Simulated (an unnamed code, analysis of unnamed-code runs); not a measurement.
# A hop of O in NaTaO3 (Cmcm), charge 0, part 3 of 4

How high is the barrier when O changes place in NaTaO3 (Cmcm)? The case: V_O hop (3.2 Å), charge 0, in a cell of 40 host atoms with 1 O taken out.

unnamed code; plane-wave PAW DFT, PBEsol; nudged elastic band between two relaxed defect structures.

So far: Set-up; Relaxation of the start point, charge 0; Relaxation of the end point, charge 0.

### Step 4. Nudged elastic band, charge 0

3 movable images are laid between the ends on straight lines. Each image feels the true force across the path and a spring force along it. The highest image is set to climb to the top of the path.

This step: plane-wave PAW DFT, PBEsol; nudged elastic band between two relaxed defect structures.

Input file q0.neb/input.yaml:

```yaml
crystal:
  lattice:
    - [7.73046221, 0.0, 0.0]
    - [0.0, 7.81271667, 0.0]
    - [0.0, 0.0, 7.81842712]
  atoms:
    - { symbol: Na, position: [0.00444015, 0.00477824, 0.24875933] }
    - { symbol: Na, position: [0.50718635, 0.50804664, 0.2552365] }
    - { symbol: Na, position: [-0.015598, 0.99032199, 0.75517122] }
    - { symbol: Na, position: [0.48989454, 0.4889717, 0.753987] }
    - { symbol: Na, position: [0.00575932, 0.51461034, 0.24977893] }
    - { symbol: Na, position: [0.50952529, 0.00920628, 0.24588034] }
    - { symbol: Na, position: [-0.00919598, 0.4896607, 0.75384618] }
    - { symbol: Na, position: [0.49575257, 0.99578727, 0.75401787] }
    - { symbol: Ta, position: [0.25881231, 0.75478889, 0.51160102] }
    - { symbol: Ta, position: [0.73979739, 0.24977991, 0.50121308] }
    - { symbol: Ta, position: [0.25171351, 0.74965013, 0.01181081] }
    - { symbol: Ta, position: [0.74880722, 0.25027362, 0.00315439] }
    - { symbol: Ta, position: [0.24013714, 0.24533413, 0.49200519] }
    - { symbol: Ta, position: [0.75589894, 0.74697285, 0.50095189] }
    - { symbol: Ta, position: [0.24828534, 0.25203416, -0.00627119] }
    - { symbol: Ta, position: [0.74951461, 0.74979999, 0.0009702] }
    - { symbol: O, position: [0.2043514, 0.27243942, 0.2506701] }
    - { symbol: O, position: [0.71128063, 0.77043457, 0.25177443] }
    - { symbol: O, position: [0.2862372, 0.24198919, 0.74693594] }
    - { symbol: O, position: [0.79156792, 0.72872616, 0.75196488] }
    - { symbol: O, position: [0.21805792, 0.77260302, 0.74947743] }
    - { symbol: O, position: [0.71684954, 0.28048428, 0.75137649] }
    - { symbol: O, position: [0.28433453, 0.72255982, 0.25292969] }
    - { symbol: O, position: [0.77982041, 0.21602063, 0.2512338] }
    - { symbol: O, position: [-0.00020225, 0.78401511, 0.03819322] }
    - { symbol: O, position: [0.4980038, 0.28266751, 0.03810267] }
    - { symbol: O, position: [0.00156114, 0.22034638, 0.53932938] }
    - { symbol: O, position: [0.50167061, 0.70758669, 0.54066055] }
    - { symbol: O, position: [-0.00167029, 0.2151833, 0.96378436] }
    - { symbol: O, position: [0.50009518, 0.71541052, 0.96456055] }
    - { symbol: O, position: [0.0048654, 0.77569903, 0.46705799] }
    - { symbol: O, position: [0.4980328, 0.28268252, 0.46288933] }
    - { symbol: O, position: [0.29663283, -0.00049328, 0.46993499] }
    - { symbol: O, position: [0.78510656, 0.49866151, 0.47289992] }
    - { symbol: O, position: [0.21344256, 0.50073138, -0.02150244] }
    - { symbol: O, position: [0.71518883, -0.00058989, -0.02593781] }
    - { symbol: O, position: [0.71908212, -0.00061465, 0.52853727] }
    - { symbol: O, position: [0.28334082, -0.00010239, 0.02066992] }
    - { symbol: O, position: [0.78317142, 0.49914915, 0.02869547] }
basis:
  ecutwfc: 420
  xc_grid: 2
hamiltonian:
  xc: pbesol
kpoints:
  mp_grid: { grid: [1, 1, 1], shift: [0.25, 0.25, 0.25] }
scf:
  occupations: { method: fixed }
  max_iter: 60
output:
  forces: true
neb:
  images: 3
  f_tol: 0.05
  climbing: true
  initial_path: linear
  max_iterations: 45
  order_check: false
  final_atoms:
    - { symbol: Na, position: [0.01590251, 0.00888195, 0.24711333] }
    - { symbol: Na, position: [0.50949122, 0.50952562, 0.24819289] }
[... 2 atom lines left out ...]
    - { symbol: Na, position: [0.00861821, 0.50885452, 0.2479952] }
[... 1 atom line left out ...]
    - { symbol: Na, position: [-0.00590496, 0.48478227, 0.75224795] }
[... 1 atom line left out ...]
    - { symbol: Ta, position: [0.26011157, 0.74879812, 0.5008165] }
    - { symbol: Ta, position: [0.74140113, 0.24448268, 0.4907301] }
[... 2 atom lines left out ...]
    - { symbol: Ta, position: [0.24417626, 0.25172129, 0.50133191] }
    - { symbol: Ta, position: [0.7596783, 0.75372829, 0.51003705] }
[... 2 atom lines left out ...]
    - { symbol: O, position: [0.20884139, 0.27055354, 0.25044585] }
[... 2 atom lines left out ...]
    - { symbol: O, position: [0.79529006, 0.72758483, 0.75177263] }
    - { symbol: O, position: [0.22016868, 0.78318417, 0.75104331] }
[... 5 atom lines left out ...]
    - { symbol: O, position: [-0.00453617, 0.22312888, 0.53552577] }
[... 3 atom lines left out ...]
    - { symbol: O, position: [-0.0015851, 0.77817887, 0.46308148] }
[... 2 atom lines left out ...]
    - { symbol: O, position: [1.21499475, 0.50017043, 0.52992584] }
[... 4 atom lines left out ...]
    - { symbol: O, position: [0.78679135, 0.49831385, 0.02314255] }
```

Launch:

```sh
$ dft run input.yaml --threads 4 --pin off --max-ram 7536MiB --backend cpu --events-out ev --progress --plain --runs-dir out
```

Numbers of over 12 decimals in the logs are rounded to 6 here.

Log:

```text
[...]
Warning: neb: disabling space-group detection — the band's intermediate images generally break the endpoint symmetry, so the full k-mesh is solved, and no spatial operation symmetrises the density, except that a semilocal band can use its path's symmetry [...]
[...]
parallel-image band execution: 3 concurrent image workers
NEB image 0
Crystal: 39 atoms, lattice volume = 472.201 Å³
Basis set: ecut = 420 eV, 9201 PW (Γ), exchange–correlation on 108×108×108 points (8 copies of the dense FFT grid, shifted against one another)
Bands: 196, of which v1, the nominal top of the filled ones, is band 157 counted from 1 (156 counted from 0)
Symmetry: 1 space group operations
k-points: 1
[...]
SCF iter   1: F=—  HF=-103201.958491 eV  |F-HF|=—  |Δ(HF+E_count)|=         —  Δρ=2.02e-2  dr2=2.49e0  ethr=1.77e-3  ⟨swp⟩=5.0  Hψ=634  notcnv=0  defer=33
[...]
SCF iter  10: F=-103201.361525 eV  HF=-103201.361525 eV  |F-HF|=4.40e-8  |Δ(HF+E_count)|=   1.09e-8  Δρ=3.77e-6  dr2=5.56e-8  ethr=3.18e-11  ⟨swp⟩=3.0  Hψ=667  notcnv=0
SCF 1 converged in 10 iterations: F = -103201.361525 eV  dr2 = 5.56e-8
[...]
NSCF: frozen V_eff on 1 k-points
NEB image 4
SCF iter   1: F=—  HF=-103201.959122 eV  |F-HF|=—  |Δ(HF+E_count)|=         —  Δρ=2.02e-2  dr2=2.49e0  ethr=1.77e-3  ⟨swp⟩=5.0  Hψ=636  notcnv=0  defer=33
[...]
SCF iter  10: F=-103201.361941 eV  HF=-103201.361941 eV  |F-HF|=4.40e-8  |Δ(HF+E_count)|=   9.74e-9  Δρ=3.80e-6  dr2=5.69e-8  ethr=3.18e-11  ⟨swp⟩=3.0  Hψ=667  notcnv=0
SCF 2 converged in 10 iterations: F = -103201.361941 eV  dr2 = 5.69e-8
[...]
NEB end point (image 0): max|allowed force component| = 1.849e-2 eV/Å (the criterion of neb.relax_end_points is 1.000e-2)
NEB end point (image 4): max|allowed force component| = 5.054e-3 eV/Å (the criterion of neb.relax_end_points is 1.000e-2)
NEB image 1
SCF iter   1: F=—  HF=-103199.710807 eV  |F-HF|=—  |Δ(HF+E_count)|=         —  Δρ=2.04e-2  dr2=2.44e0  ethr=1.77e-3  ⟨swp⟩=5.0  Hψ=632  notcnv=0  defer=33
[...]
SCF iter  11: F=-103199.141121 eV  HF=-103199.141121 eV  |F-HF|=3.32e-8  |Δ(HF+E_count)|=   8.32e-8  Δρ=3.81e-6  dr2=6.06e-8  ethr=3.18e-11  ⟨swp⟩=4.0  Hψ=579  notcnv=0
SCF 3 converged in 11 iterations: F = -103199.141121 eV  dr2 = 6.06e-8
NEB image 2
SCF iter   1: F=—  HF=-103196.119567 eV  |F-HF|=—  |Δ(HF+E_count)|=         —  Δρ=2.09e-2  dr2=2.45e0  ethr=1.77e-3  ⟨swp⟩=5.0  Hψ=637  notcnv=0  defer=36
[...]
SCF iter  12: F=-103195.558946 eV  HF=-103195.558946 eV  |F-HF|=1.09e-8  |Δ(HF+E_count)|=   6.88e-9  Δρ=1.64e-6  dr2=2.01e-8  ethr=3.18e-11  ⟨swp⟩=4.0  Hψ=549  notcnv=0
SCF 4 converged in 12 iterations: F = -103195.558946 eV  dr2 = 2.01e-8
NEB image 3
SCF iter   1: F=—  HF=-103199.704196 eV  |F-HF|=—  |Δ(HF+E_count)|=         —  Δρ=2.04e-2  dr2=2.44e0  ethr=1.77e-3  ⟨swp⟩=5.0  Hψ=634  notcnv=0  defer=33
[...]
SCF iter  11: F=-103199.135222 eV  HF=-103199.135222 eV  |F-HF|=3.43e-8  |Δ(HF+E_count)|=   8.37e-8  Δρ=3.83e-6  dr2=6.16e-8  ethr=3.18e-11  ⟨swp⟩=4.0  Hψ=579  notcnv=0
SCF 5 converged in 11 iterations: F = -103199.135222 eV  dr2 = 6.16e-8
NEB iter   1: max|band force component| = 3.057e0 eV/Å  barrier→ = 5.8026 eV  barrier← = 5.8030 eV  Δτ_max = 0.1985 Å  (54 SCF iters)
NEB image 1
[...]
iter 1 solved again at ethr=9.04e-5 eV; its pass at ethr=3.10e-3 eV (dr2=2.84e-1 eV) is discarded
[...]
SCF iter  10: F=-103200.006304 eV  HF=-103200.006304 eV  |F-HF|=3.25e-9  |Δ(HF+E_count)|=   4.48e-8  Δρ=2.47e-6  dr2=3.02e-8  ethr=3.18e-11  ⟨swp⟩=4.0  Hψ=582  notcnv=0
SCF 6 converged in 10 iterations: F = -103200.006304 eV  dr2 = 3.02e-8
NEB image 2
[...]
SCF iter  10: F=-103197.197400 eV  HF=-103197.197400 eV  |F-HF|=9.60e-9  |Δ(HF+E_count)|=   1.71e-7  Δρ=2.92e-6  dr2=5.47e-8  ethr=3.18e-11  ⟨swp⟩=4.0  Hψ=577  notcnv=0
SCF 7 converged in 10 iterations: F = -103197.197400 eV  dr2 = 5.47e-8
NEB image 3
[...]
SCF iter  10: F=-103200.008122 eV  HF=-103200.008122 eV  |F-HF|=3.07e-9  |Δ(HF+E_count)|=   4.42e-8  Δρ=2.48e-6  dr2=2.98e-8  ethr=3.18e-11  ⟨swp⟩=4.0  Hψ=582  notcnv=0
SCF 8 converged in 10 iterations: F = -103200.008122 eV  dr2 = 2.98e-8
NEB iter   2: max|band force component| = 1.714e0 eV/Å  barrier→ = 4.1641 eV  barrier← = 4.1645 eV  Δτ_max = 0.1971 Å  (30 SCF iters)
NEB image 1
[...]
SCF iter  10: F=-103200.178620 eV  HF=-103200.178620 eV  |F-HF|=2.04e-9  |Δ(HF+E_count)|=   9.53e-9  Δρ=1.79e-6  dr2=1.32e-8  ethr=3.18e-11  ⟨swp⟩=4.0  Hψ=520  notcnv=0
SCF 9 converged in 10 iterations: F = -103200.178620 eV  dr2 = 1.32e-8
NEB image 2
[...]
SCF iter  10: F=-103197.817858 eV  HF=-103197.817858 eV  |F-HF|=1.12e-8  |Δ(HF+E_count)|=   1.04e-7  Δρ=2.49e-6  dr2=2.96e-8  ethr=3.18e-11  ⟨swp⟩=4.0  Hψ=572  notcnv=0
SCF 10 converged in 10 iterations: F = -103197.817858 eV  dr2 = 2.96e-8
NEB image 3
[...]
SCF iter  10: F=-103200.188591 eV  HF=-103200.188591 eV  |F-HF|=1.99e-9  |Δ(HF+E_count)|=   9.30e-9  Δρ=1.80e-6  dr2=1.32e-8  ethr=3.18e-11  ⟨swp⟩=4.0  Hψ=520  notcnv=0
SCF 11 converged in 10 iterations: F = -103200.188591 eV  dr2 = 1.32e-8
NEB iter   3: max|band force component| = 5.456e-1 eV/Å  barrier→ = 3.5437 eV  barrier← = 3.5441 eV  Δτ_max = 0.0648 Å  (30 SCF iters)
[... from here on, the SCF cycles and remarks between the steps are left out ...]
NEB iter   4: max|band force component| = 3.899e-1 eV/Å  barrier→ = 3.4385 eV  barrier← = 3.4390 eV  CI = image 2  Δτ_max = 0.1213 Å  (27 SCF iters)
NEB iter   5: max|band force component| = 5.172e-1 eV/Å  barrier→ = 3.3580 eV  barrier← = 3.3584 eV  CI = image 2  Δτ_max = 0.0614 Å  (29 SCF iters)
NEB iter   6: max|band force component| = 3.384e-1 eV/Å  barrier→ = 3.2944 eV  barrier← = 3.2948 eV  CI = image 2  Δτ_max = 0.0613 Å  (25 SCF iters)
NEB iter   7: max|band force component| = 3.301e-1 eV/Å  barrier→ = 3.2486 eV  barrier← = 3.2491 eV  CI = image 2  Δτ_max = 0.0309 Å  (27 SCF iters)
NEB iter   8: max|band force component| = 2.061e-1 eV/Å  barrier→ = 3.2324 eV  barrier← = 3.2329 eV  CI = image 2  Δτ_max = 0.0309 Å  (25 SCF iters)
NEB iter   9: max|band force component| = 1.426e-1 eV/Å  barrier→ = 3.2244 eV  barrier← = 3.2248 eV  CI = image 2  Δτ_max = 0.0267 Å  (25 SCF iters)
NEB iter  10: max|band force component| = 1.272e-1 eV/Å  barrier→ = 3.2185 eV  barrier← = 3.2189 eV  CI = image 2  Δτ_max = 0.0133 Å  (24 SCF iters)
NEB iter  11: max|band force component| = 7.439e-2 eV/Å  barrier→ = 3.2154 eV  barrier← = 3.2158 eV  CI = image 2  Δτ_max = 0.0133 Å  (22 SCF iters)
NEB iter  12: max|band force component| = 7.080e-2 eV/Å  barrier→ = 3.2129 eV  barrier← = 3.2133 eV  CI = image 2  Δτ_max = 0.0133 Å  (21 SCF iters)
NEB iter  13: max|band force component| = 5.572e-2 eV/Å  barrier→ = 3.2105 eV  barrier← = 3.2109 eV  CI = image 2  Δτ_max = 0.0133 Å  (21 SCF iters)
NEB iter  14: max|band force component| = 3.938e-2 eV/Å  barrier→ = 3.2085 eV  barrier← = 3.2089 eV  CI = image 2  Δτ_max = 0.0133 Å  (21 SCF iters)
NEB iter  15: max|band force component| = 3.330e-2 eV/Å  barrier→ = 3.2066 eV  barrier← = 3.2070 eV  CI = image 2  Δτ_max = 0.0133 Å  (7 SCF iters)
NEB iter  16: max|band force component| = 3.595e-2 eV/Å  barrier→ = 3.2050 eV  barrier← = 3.2054 eV  CI = image 2  Δτ_max = 0.0133 Å  (8 SCF iters)
NEB iter  17: max|band force component| = 5.232e-2 eV/Å  barrier→ = 3.2038 eV  barrier← = 3.2042 eV  CI = image 2  Δτ_max = 0.0134 Å  (7 SCF iters)
NEB iter  18: max|band force component| = 6.045e-2 eV/Å  barrier→ = 3.2031 eV  barrier← = 3.2035 eV  CI = image 2  Δτ_max = 0.0067 Å  (24 SCF iters)
NEB iter  19: max|band force component| = 6.545e-2 eV/Å  barrier→ = 3.2028 eV  barrier← = 3.2032 eV  CI = image 2  Δτ_max = 0.0067 Å  (21 SCF iters)
NEB iter  20: max|band force component| = 7.767e-2 eV/Å  barrier→ = 3.2027 eV  barrier← = 3.2031 eV  CI = image 2  Δτ_max = 0.0133 Å  (20 SCF iters)
NEB iter  21: max|band force component| = 7.275e-2 eV/Å  barrier→ = 3.2027 eV  barrier← = 3.2031 eV  CI = image 2  Δτ_max = 0.0133 Å  (20 SCF iters)
NEB image 1
[...]
SCF iter   7: F=-103200.736364 eV  HF=-103200.736364 eV  |F-HF|=5.27e-9  |Δ(HF+E_count)|=   1.65e-8  Δρ=2.62e-6  dr2=3.15e-8  ethr=3.18e-11  ⟨swp⟩=4.0  Hψ=570  notcnv=0
SCF 60 converged in 7 iterations: F = -103200.736364 eV  dr2 = 3.15e-8
NEB image 2
[...]
SCF iter   5: F=-103198.158901 eV  HF=-103198.158901 eV  |F-HF|=2.67e-8  |Δ(HF+E_count)|=   4.25e-9  Δρ=2.98e-6  dr2=4.95e-8  ethr=3.18e-11  ⟨swp⟩=4.0  Hψ=584  notcnv=0
SCF 61 converged in 5 iterations: F = -103198.158901 eV  dr2 = 4.95e-8
NEB image 3
[...]
SCF iter   7: F=-103200.723194 eV  HF=-103200.723194 eV  |F-HF|=4.25e-9  |Δ(HF+E_count)|=   1.24e-8  Δρ=2.70e-6  dr2=3.36e-8  ethr=3.18e-11  ⟨swp⟩=4.0  Hψ=570  notcnv=0
SCF 62 converged in 7 iterations: F = -103200.723194 eV  dr2 = 3.36e-8
NEB image 1
[...]
NEB image 3
[...]
NEB image 2
[...]
the band table was solved once a step of the walk had ended and its energy, with any forces and stress, was formed, with the checks that follow a solve (855 applications of the Hamiltonian). They found nothing against the state; [...]
NEB iter  22: max|band force component| = 4.655e-2 eV/Å  barrier→ = 3.2026 eV  barrier← = 3.2030 eV  CI = image 2  Δτ_max = 0.0000 Å  (19 SCF iters)
SCF converged after 5 iterations
Free energy (F): -103198.158901 eV
[...]
Internal energy: -103198.158901 eV  (E = F + TS)
E sigma→0 (E₀):  -103198.158901 eV
Fermi energy:    10.411434 eV
[...]
--- Forces (eV/Å), atoms counted from 1 ---
  atom   1  Na     0.00043260     0.00058838     0.00007296
  atom   2  Na    -0.00052284    -0.00039298     0.00067113
  [... 2 atoms left out ...]
  atom   5  Na     0.00077527    -0.00034241    -0.00017329
  [... 1 atom left out ...]
  atom   7  Na    -0.00024341     0.00017874     0.00042889
  [... 1 atom left out ...]
  atom   9  Ta     0.00483278    -0.00008405     0.00255248
  atom  10  Ta    -0.00425161     0.00105030    -0.00558500
  [... 2 atoms left out ...]
  atom  13  Ta    -0.00703587    -0.00052710    -0.00937440
  atom  14  Ta     0.00429554    -0.00041585    -0.00187938
  [... 2 atoms left out ...]
  atom  17  O      0.00173917     0.00057962     0.00027698
  [... 9 atoms left out ...]
  atom  27  O      0.00356347     0.00085299     0.00229542
  [... 3 atoms left out ...]
  atom  31  O     -0.00276154    -0.00107430     0.00133557
  [... 2 atoms left out ...]
  atom  34  O      0.00025928     0.00118748     0.00891499
  [... 5 atoms left out ...]
  max |Σ_I F_I| component: 6.13e-5 eV/Å
--- Band table (eV) ---
[...]
this run last wrote the band of iteration 22 to <dir>; this run last wrote the band within `neb.f_tol` of iteration 16 to <dir>
--- NEB band (5 images, 22 band iterations, 507 SCF iterations) ---
  forward barrier  = 3.202624 eV
  backward barrier = 3.203039 eV
  climbing image's point = of an order that was not read
  energies are F+E_penalty+E_count in eV, relative to image 0
  image     s (Å)  Δ vs image 0  max|band force component| (eV/Å)
      0    0.0000      0.000000                                 —
      1    1.3682      0.625161                          4.655e-2
  *   2    2.7300      3.202624                          9.365e-3
      3    4.0973      0.638331                          4.155e-2
      4    5.4702     -0.000415                                 —
  climbing-image geometry (image 2):
  cell:  # Å, volume = 472.2010 Å³
    - [7.73046221, 0.0, 0.0]
    - [0.0, 7.81271667, 0.0]
    - [0.0, 0.0, 7.81842712]
  atoms:
    - { symbol: Na, position: [-0.003686, 0.015053, 0.246992] }
    - { symbol: Na, position: [0.498812, 0.509184, 0.261367] }
    - { symbol: Na, position: [0.003873, 0.983479, 0.755792] }
    - { symbol: Na, position: [0.501002, 0.489461, 0.740882] }
    - { symbol: Na, position: [-0.010116, 0.492979, 0.217143] }
    - { symbol: Na, position: [0.487306, 0.019946, 0.246000] }
    - { symbol: Na, position: [0.010632, 0.507307, 0.785125] }
    - { symbol: Na, position: [0.512123, 0.980222, 0.756455] }
    - { symbol: Ta, position: [0.277870, 0.787961, 0.506593] }
    - { symbol: Ta, position: [0.722343, 0.211053, 0.495697] }
    - { symbol: Ta, position: [0.254469, 0.755329, 0.006575] }
    - { symbol: Ta, position: [0.745908, 0.243919, -0.004234] }
    - { symbol: Ta, position: [0.196283, 0.284402, 0.500265] }
    - { symbol: Ta, position: [0.802573, 0.714765, 0.502113] }
    - { symbol: Ta, position: [0.247883, 0.257520, -0.003883] }
    - { symbol: Ta, position: [0.752095, 0.741723, 0.006187] }
    - { symbol: O, position: [0.205152, 0.263746, 0.254795] }
    - { symbol: O, position: [0.747279, 0.704712, 0.253352] }
    - { symbol: O, position: [0.252448, 0.294157, 0.748883] }
    - { symbol: O, position: [0.794987, 0.735399, 0.747598] }
    - { symbol: O, position: [0.232480, 0.755154, 0.750113] }
    - { symbol: O, position: [0.707867, 0.235818, 0.750036] }
    - { symbol: O, position: [0.292668, 0.763200, 0.252200] }
    - { symbol: O, position: [0.767623, 0.243892, 0.252160] }
    - { symbol: O, position: [0.003938, 0.791636, 0.025589] }
    - { symbol: O, position: [0.494861, 0.289593, 0.030618] }
    - { symbol: O, position: [-0.020671, 0.177398, 0.535029] }
    - { symbol: O, position: [0.510661, 0.699822, 0.524218] }
    - { symbol: O, position: [-0.003786, 0.207088, 0.976919] }
    - { symbol: O, position: [0.505251, 0.709225, 0.971398] }
    - { symbol: O, position: [0.020894, 0.819436, 0.467128] }
    - { symbol: O, position: [0.489598, 0.299082, 0.478302] }
    - { symbol: O, position: [0.298158, 0.026438, 0.512929] }
    - { symbol: O, position: [0.999113, 0.498233, 0.501155] }
    - { symbol: O, position: [0.210339, 0.508662, 0.012880] }
    - { symbol: O, position: [0.708709, -0.010025, 0.008685] }
    - { symbol: O, position: [0.701745, -0.027510, 0.489087] }
    - { symbol: O, position: [0.291341, 0.009028, -0.006392] }
    - { symbol: O, position: [0.789889, 0.490386, -0.010614] }
```

Wall time 4.2 min (4 threads of Arm Neoverse V2, shared host); peak memory 1.8 GiB; 12 min of CPU time.

Reading the cycles: dr2 is the Hartree energy of the density residual (eV), the measure of convergence; HF is the Harris–Foulkes estimate of the energy, which meets the free energy F at convergence.

The path, image by image:

```
image  path (Å)  energy (eV)     O34: x, y, z (Å)
    0     0.000       0.0000  6.069, 3.896, 3.697
    1     1.368       0.6252  6.567, 3.847, 3.953
    2     2.730       3.2026  7.724, 3.893, 3.918
    3     4.097       0.6383  8.887, 3.954, 3.883
    4     5.470      -0.0004  9.392, 3.908, 4.143
```

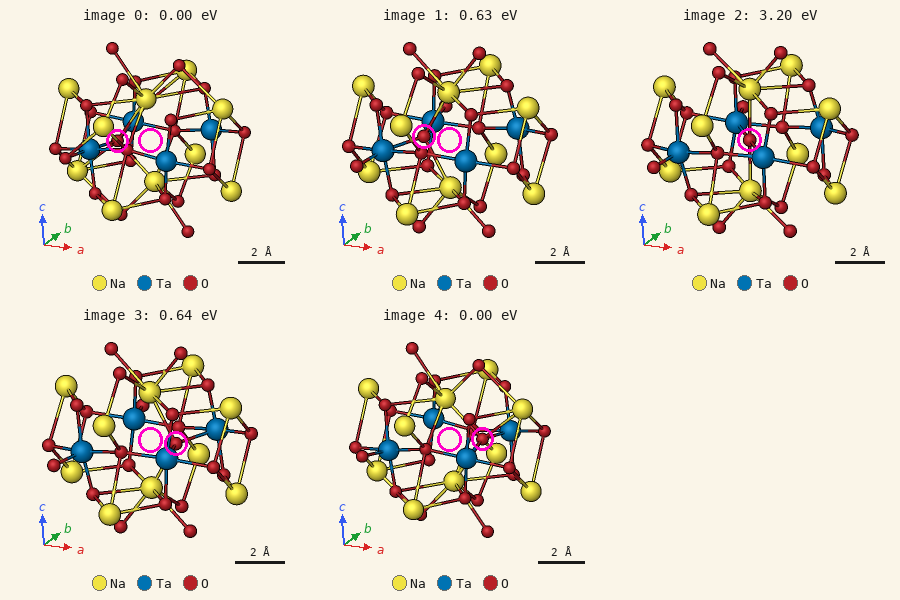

Images along the path; O34 is ringed. A ring with no atom in it marks the middle of the ideal hop.

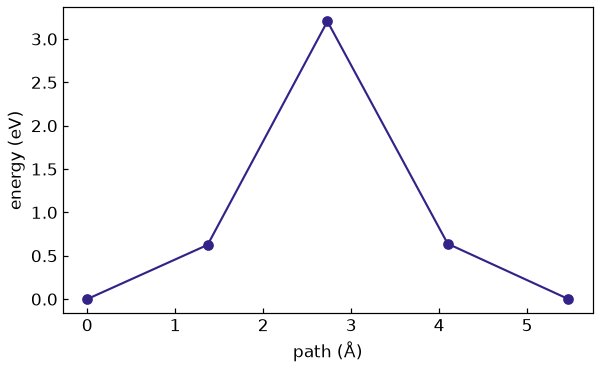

Energy along the path.

Numbers from this step:

- free energy: -103198.1589 eV
- barrier forward: 3.203 eV
- barrier backward: 3.203 eV
- end less start: -4.15e-4 eV
- hop length: 3.353 Å

Track of the atom that was set to move:

```
image  x (Å)  y (Å)  z (Å)  nearest neighbour  distance (Å)
    0  6.069  3.896  3.697                 Ta         1.965
    1  6.567  3.847  3.953                 Ta         1.935
    2  7.724  3.893  3.918                 Na         2.222
    3  8.887  3.954  3.883                 Ta         1.933
    4  9.392  3.908  4.143                 Ta         1.967
```

The band met its tolerance of 0.05 eV/Å after 22 iterations, with image 2 on top (the start counts as 0). O34, which moves farthest between the ends, has 2 Ta at 1.97 to 1.99 Å nearest at the start and 2 Na at 2.22 Å, 2 Ta at 2.26 Å and 2 O at 2.53 Å at the top.

(Continued in part 4 of 4.)

[Logs are printed without paths, hosts, clocks, repeated set-up lines and the standing remarks that a program may print on its own settings, such as how far it seeks lower states.]

[Hosts, paths, dates, database ids (printed as entryN), source tags and the programs' standing remarks are cut or masked in the printed files.]
